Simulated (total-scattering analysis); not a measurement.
# Who sits next to whom in liquid CsCl?

Liquid CsCl at 1570 K, in a periodic box of 512 atoms; classical molecular dynamics, Lennard-Jones and Coulomb ion parameters for SPC/E (Joung and Cheatham, J. Phys. Chem. B 112, 9020 (2008)), full charges. The density is 2.15 g/cm³. All curves are averages over 5.2 ps.

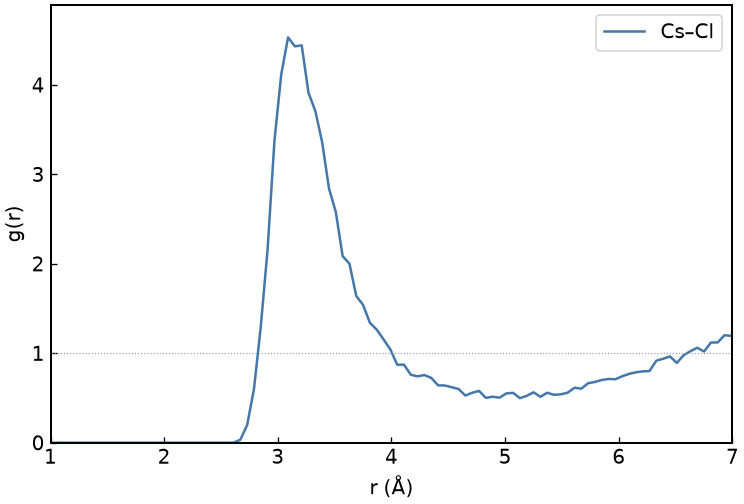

The Cs–Cl curve has its first peak at 3.10 Å and its first minimum at 4.90 Å. Counting up to there gives 4.52 Cl atoms around each Cs. g(r) doesn't fall to zero there (it stays at 0.52), so the count depends somewhat on where the shell is taken to end. Far out g(r) tends to 1, the average density: there is no long-range order. Cs–Cs and Cl–Cl are left out.

Unless a measurement is named, the values are calculated.

Cost of the run (LAMMPS, dynamics of 29500 steps in all, CsCl, 512 atoms): 94 s of wall time on 1 thread of Intel Xeon Platinum 8259CL at 2.50GHz (Skylake/Cascade Lake), shared host.
